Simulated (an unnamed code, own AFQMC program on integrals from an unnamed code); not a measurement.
# The bromine atom (doublet): quantum Monte Carlo beside coupled cluster as a free ligand, def2-SVP, part 2 of 2

unnamed code, Gaussian basis, and an in-house AFQMC program on its integrals; all values are calculated; def2-SVP, frozen cores. The steps go on from the part before.

### 10 CCSDT(Q) on UHF

in.yaml

```yaml
crystal:
  periodic: [false, false, false]
  atoms:
    - {symbol: Br, position_ang: [-1.467100, 0.137400, -2.564500]}
basis:
  gaussian: {orbitals: def2-SVP}
magnetization: {spin_polarized: true, initial_magnetization: 1}
correlation: {method: ccsdt_q, electrons: outside_noble_gas}
```

Command:

```bash
$ dft run in.yaml --threads 1 --pin off --events-out ev --progress --plain --max-ram 24576MiB --backend cuda --devices 0, --max-vram 18GiB
```

The log of the run, shortened:

```text
Functional definition: HF
  name "HF"
  cite "Fock, Z. Phys. 61, 126 (1930) doi:10.1007/BF01340294"
  parent pbe
[...]
283 factors; integrals over basis functions are off by at most 4.7e-8 eV
[...]
mean field -69989.92225277 eV, -2572.0822019159 hartree, gradient 2.3e-6 eV, S^2 0.755906; 4 other end points of the search recorded, 0 dependent functions left out
14 core orbitals not correlated: weight in the atoms' cores, before any rotation towards them, 1.000 or more for the frozen orbitals, at most 0.000 for the correlated occupied ones
reference -69989.92225277 eV, -2572.0822019159 hartree; 4, 3 occupied and 14, 15 virtual orbitals, 283 factors
second order -2.65342591 eV of doubles, -0.00000000 eV of singles
cycle   1  -2.97648749 eV  change   -3.2e-1 eV  update   3.4e-2
[...]
cycle  10  -3.09701013 eV  change    1.3e-7 eV  update   6.0e-8
perturbative correction -0.00335979 eV, -0.0001234700 hartree
Total energy: -69993.02262269 eV, -2572.1961384091 hartree
```

Wall time 8 s (1 × H100 (card shared with other runs) with 1 thread, shared host).

From the report: ⟨S²⟩ of the determinant 0.756 (pure doublet: 0.75); correlation -3.1004 eV; T1 0.005; largest double amplitude 0.05.

### 11 CCSDTQ on UHF

in.yaml, as its differences from that of step 10:

```diff
@@ -7,2 +7,2 @@
 magnetization: {spin_polarized: true, initial_magnetization: 1}
-correlation: {method: ccsdt_q, electrons: outside_noble_gas}
+correlation: {method: ccsdtq, electrons: outside_noble_gas}
```

Launched as before.

The log of the run, shortened:

```text
Functional definition: HF
  name "HF"
  cite "Fock, Z. Phys. 61, 126 (1930) doi:10.1007/BF01340294"
  parent pbe
[...]
283 factors; integrals over basis functions are off by at most 4.7e-8 eV
[...]
mean field -69989.92225277 eV, -2572.0822019159 hartree, gradient 2.3e-6 eV, S^2 0.755906; 4 other end points of the search recorded, 0 dependent functions left out
14 core orbitals not correlated: weight in the atoms' cores, before any rotation towards them, 1.000 or more for the frozen orbitals, at most 0.000 for the correlated occupied ones
reference -69989.92225277 eV, -2572.0822019159 hartree; 4, 3 occupied and 14, 15 virtual orbitals, 283 factors
second order -2.65342591 eV of doubles, -0.00000000 eV of singles
cycle   1  -2.97648801 eV  change   -3.2e-1 eV  update   3.4e-2
[...]
cycle   9  -3.10071788 eV  change   -5.1e-7 eV  update   5.1e-7
Total energy: -69993.02297065 eV, -2572.1961511964 hartree
```

Run time: 9 s. Hardware: 1 × H100 (card shared with other runs) with 1 thread, shared host.

From the report: ⟨S²⟩ of the determinant 0.756 (pure doublet: 0.75); correlation -3.1007 eV; T1 0.005; largest double amplitude 0.05.

### 12 Phaseless AFQMC, CISD trial on UHF

It reads the integrals that the CCSD(T) run on this determinant wrote.

Command:

```bash
$ afqmc ham --method phaseless --trial cisd --walkers 4000 --populations 20 --least-time 60 --time-step 0.005 --steps-per-block 50 --equilibration-blocks 28 --max-blocks 4000 --target-error 0.0001 --factor-cut 1e-05 --start spin_pure --seed 9158 --release-times 0.24,0.5,1,1.5 --release-step 0.02 --release-every 3 --taylor-order 6
```

The log of the run:

```text
orbitals 18  electrons 4 3  factors 118 of 223
reference energy -2572.08220192 Eh
CCSD correlation -0.11228326 Eh in 7 cycles, weight of the determinant in the CISD state 0.9495
energy of the start -2572.194432 Eh
 block  time / (1/Eh)  mean weight  energy / Eh
     1     0.250  1.0000  -2572.193932
     2     0.500  1.0000  -2572.194385
     3     0.750  0.9998  -2572.195018
     4     1.000  1.0000  -2572.195282
     5     1.250  0.9999  -2572.195564
     6     1.500  0.9999  -2572.195788
     7     1.750  1.0000  -2572.195879
     8     2.000  0.9999  -2572.195859
     9     2.250  0.9997  -2572.196121
    10     2.500  1.0001  -2572.196041
    11     2.750  0.9999  -2572.196163
    12     3.000  0.9999  -2572.196201
    13     3.250  0.9999  -2572.196141
    14     3.500  0.9998  -2572.196167
    15     3.750  1.0001  -2572.196153
    16     4.000  0.9999  -2572.196040
    17     4.250  1.0000  -2572.195986
    18     4.500  1.0002  -2572.196087
    19     4.750  1.0000  -2572.196371
    20     5.000  1.0000  -2572.196223
    21     5.250  1.0001  -2572.196221
    22     5.500  1.0001  -2572.196277
    23     5.750  1.0000  -2572.195954
    24     6.000  1.0002  -2572.196501
    25     6.250  0.9999  -2572.196091
    26     6.500  1.0001  -2572.196171
    27     6.750  0.9999  -2572.196390
    28     7.000  1.0000  -2572.196101
    29     7.250  1.0001  -2572.196254
    30     7.500  0.9998  -2572.196193
    31     7.750  0.9999  -2572.196170
    32     8.000  1.0000  -2572.195985
    33     8.250  0.9999  -2572.196016
    34     8.500  0.9999  -2572.195870
    35     8.750  1.0000  -2572.196012
    36     9.000  1.0000  -2572.195893
    37     9.250  0.9996  -2572.195881
    38     9.500  1.0000  -2572.195855
    39     9.750  1.0001  -2572.195925
    40    10.000  0.9999  -2572.196110
    41    10.250  1.0000  -2572.196189
    42    10.500  0.9999  -2572.196107
    43    10.750  1.0000  -2572.196304
    44    11.000  1.0000  -2572.196159
    45    11.250  1.0000  -2572.196069
    46    11.500  0.9998  -2572.196170
    47    11.750  1.0000  -2572.196042
    48    12.000  1.0002  -2572.196106
    49    12.250  0.9997  -2572.196025
    50    12.500  1.0000  -2572.196057
    51    12.750  1.0000  -2572.195998
    52    13.000  0.9999  -2572.196025
    53    13.250  1.0000  -2572.196088
    54    13.500  0.9999  -2572.195911
    55    13.750  1.0000  -2572.196090
    56    14.000  0.9997  -2572.196171
    57    14.250  0.9999  -2572.195964
    58    14.500  1.0002  -2572.195984
    59    14.750  1.0000  -2572.196109
    60    15.000  1.0001  -2572.195943
    61    15.250  0.9999  -2572.195772
    62    15.500  1.0000  -2572.195973
    63    15.750  0.9999  -2572.195981
    64    16.000  0.9997  -2572.195937
    65    16.250  1.0000  -2572.196152
    66    16.500  0.9999  -2572.195963
    67    16.750  1.0000  -2572.195869
    68    17.000  1.0001  -2572.195841
    69    17.250  0.9999  -2572.195821
    70    17.500  1.0000  -2572.195740
    71    17.750  1.0000  -2572.196032
    72    18.000  0.9999  -2572.196042
    73    18.250  1.0000  -2572.195880
    74    18.500  0.9999  -2572.195938
    75    18.750  1.0000  -2572.195889
    76    19.000  0.9996  -2572.196115
    77    19.250  1.0001  -2572.195866
    78    19.500  1.0003  -2572.195874
error from the spread of 20 populations
released: time / (1/Eh)  energy / Eh  error  mean overlap
  0.24  -2572.196080  0.000024  0.9989
  0.50  -2572.196080  0.000026  1.0002
  1.00  -2572.195977  0.000115  1.0022
  1.50  -2572.196124  0.000026  1.0009
energy -2572.196007 +/- 0.000022 Eh
```

Energy -69993.0191 ± 0.0006 eV. Caveats: constraint bias not in the error.

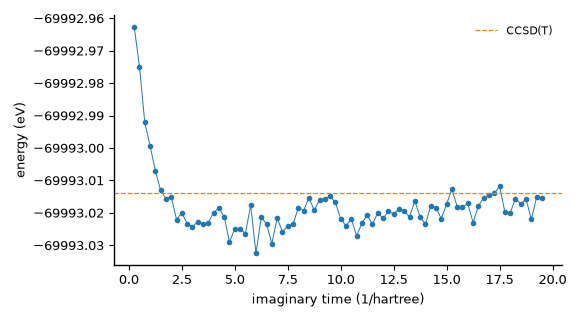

Block energies along the walk.

### 13 Phaseless AFQMC, single-determinant trial on UHF

It reads the integrals that the CCSD(T) run on this determinant wrote.

Command:

```bash
$ afqmc ham --method phaseless --trial hf --walkers 4000 --populations 20 --least-time 40 --time-step 0.005 --steps-per-block 20 --equilibration-blocks 112 --max-blocks 4000 --target-error 0.00048 --factor-cut 1e-05 --start spin_pure --seed 4216 --taylor-order 6
```

The log of the run:

```text
orbitals 18  electrons 4 3  factors 118 of 223
reference energy -2572.08220192 Eh
CCSD correlation -0.11228326 Eh in 7 cycles, weight of the determinant in the CISD state 0.9495
energy of the start -2572.082264 Eh
 block  time / (1/Eh)  mean weight  energy / Eh
     1     0.100  1.0004  -2572.105454
     2     0.200  1.0008  -2572.123130
     3     0.300  1.0008  -2572.136907
     4     0.400  1.0009  -2572.148316
     5     0.500  1.0007  -2572.157781
     6     0.600  1.0007  -2572.164213
     7     0.700  1.0004  -2572.170722
     8     0.800  1.0005  -2572.174110
     9     0.900  1.0002  -2572.178796
    10     1.000  1.0002  -2572.181691
    11     1.100  1.0002  -2572.184154
    16     1.600  1.0000  -2572.194260
    21     2.100  0.9999  -2572.197229
    26     2.600  1.0001  -2572.199277
    31     3.100  1.0000  -2572.195076
    36     3.600  0.9998  -2572.194764
    41     4.100  1.0002  -2572.193523
    46     4.600  1.0000  -2572.194336
    51     5.100  0.9999  -2572.194969
    56     5.600  1.0000  -2572.195394
    61     6.100  1.0000  -2572.194326
    66     6.600  0.9997  -2572.195548
    71     7.100  0.9999  -2572.195621
    76     7.600  0.9997  -2572.195192
    81     8.100  1.0001  -2572.198126
    86     8.600  1.0002  -2572.193862
    91     9.100  1.0001  -2572.195028
    96     9.600  1.0001  -2572.194675
   101    10.100  0.9999  -2572.193913
   106    10.600  1.0002  -2572.194987
   111    11.100  1.0001  -2572.195599
   116    11.600  0.9996  -2572.194778
   121    12.100  0.9997  -2572.194513
   126    12.600  0.9998  -2572.195168
   131    13.100  0.9999  -2572.193407
   136    13.600  1.0003  -2572.195192
   141    14.100  0.9999  -2572.196304
   146    14.600  1.0001  -2572.196087
   151    15.100  0.9998  -2572.198085
   156    15.600  0.9999  -2572.194991
   161    16.100  0.9999  -2572.196135
   166    16.600  0.9999  -2572.195621
   171    17.100  0.9999  -2572.192969
   176    17.600  1.0003  -2572.193198
   181    18.100  1.0000  -2572.194023
   186    18.600  1.0001  -2572.192015
   191    19.100  1.0001  -2572.195995
   196    19.600  0.9998  -2572.194764
   201    20.100  0.9998  -2572.193950
error from the spread of 20 populations
energy -2572.194801 +/- 0.000469 Eh
```

Energy -69992.9862 ± 0.0128 eV. Caveats: constraint bias not in the error.

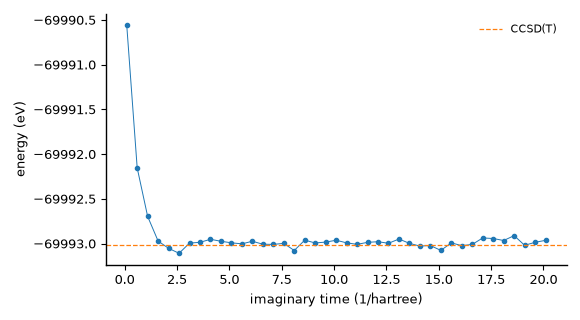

Block energies along the walk.

### 14 Free-projection AFQMC, CISD trial on UHF

It reads the integrals that the CCSD(T) run on this determinant wrote.

Command:

```bash
$ afqmc ham --method free --trial cisd --walkers 4000 --time-step 0.03 --max-blocks 4000 --target-error 0.00019 --factor-cut 1e-05 --seed 986 --times 0,0.3,0.6,1.2,1.8,2.4,3.6,4.8,6 --taylor-order 8
```

The log of the run:

```text
orbitals 18  electrons 4 3  factors 118 of 223
reference energy -2572.08220192 Eh
CCSD correlation -0.11228326 Eh in 7 cycles, weight of the determinant in the CISD state 0.9495
repeat  energy at the last time / Eh  error
    10  -2572.196182  0.000039
    20  -2572.196156  0.000028
    30  -2572.196168  0.000023
time / (1/Eh)  energy / Eh  error  mean overlap
  0.00  -2572.194496  0.000007  1.0532
  0.30  -2572.195625  0.000010  1.0527
  0.60  -2572.195947  0.000011  1.0526
  1.20  -2572.196137  0.000010  1.0516
  1.80  -2572.196167  0.000017  1.0506
  2.40  -2572.196167  0.000016  1.0514
  3.60  -2572.196169  0.000017  1.0514
  4.80  -2572.196168  0.000015  1.0515
  6.00  -2572.196168  0.000022  1.0512
energy -2572.196168 +/- 0.000022 Eh
```

Energy -69993.0234 ± 0.0006 eV. Caveats: remainder of the start not in the error.

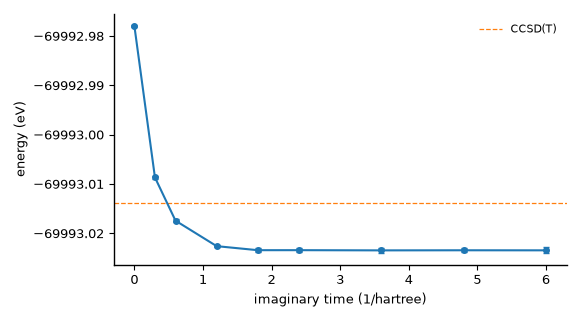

Energy against projection time, with error bars.

### 15 All levels side by side

The full CI on restricted orbitals is not used as the yardstick for these unrestricted rows.

On the UHF determinant, counted from CCSDTQ (a yardstick, not exact):

```csv
level,energy (eV),from CCSDTQ (kcal/mol),statistical error (kcal/mol)
HF,-69989.9223,+71.50,
MP2,-69992.5756,+10.32,
CCSD,-69992.9776,+1.05,
CCSD(T),-69993.0138,+0.21,
CCSDT(Q),-69993.0226,+0.01,
CCSDTQ,-69993.0230,0.00,
"Phaseless AFQMC, CISD trial, step 0.005, 4000 walkers",-69993.0191,+0.09,0.01
"Phaseless AFQMC, single-determinant trial, step 0.005, 4000 walkers",-69992.9862,+0.85,0.29
"Free-projection AFQMC, CISD trial, step 0.03, 4000 walkers",-69993.0234,-0.01,0.01
```

The functionals' totals stand on their own zeros and serve differences with other points: PBE -70025.979 eV; r2SCAN -70036.326 eV; PBE0 -70028.481 eV; B3LYP -70037.388 eV; wB97M-V -70032.755 eV; B2PLYP -70024.934 eV.

### 16 Outcome

The summary covers parts 1 to 2.

```
                                                    quantity                  value
                                  CCSD(T) on UHF from CCSDTQ         +0.21 kcal/mol
              Phaseless AFQMC, CISD trial on UHF from CCSDTQ  +0.09 ± 0.01 kcal/mol
Phaseless AFQMC, single-determinant trial on UHF from CCSDTQ  +0.85 ± 0.29 kcal/mol
        Free-projection AFQMC, CISD trial on UHF from CCSDTQ  -0.01 ± 0.01 kcal/mol
```

On UHF the phaseless walk with the CISD trial lies +0.09 kcal/mol from CCSDTQ, 6 times its error bar. Free projection has no constraint; at the last time it gives -0.01 ± 0.01 kcal/mol, and from a start that isn't spin pure other spins can mix in. Error bars are statistical and leave out the constraint, the time step and what remains of the start.

Hardware used for the timed runs behind this: one NVIDIA H100 GPU, with one thread (processor not recorded). Some GPUs were shared with other jobs. The unnamed code was a development build.
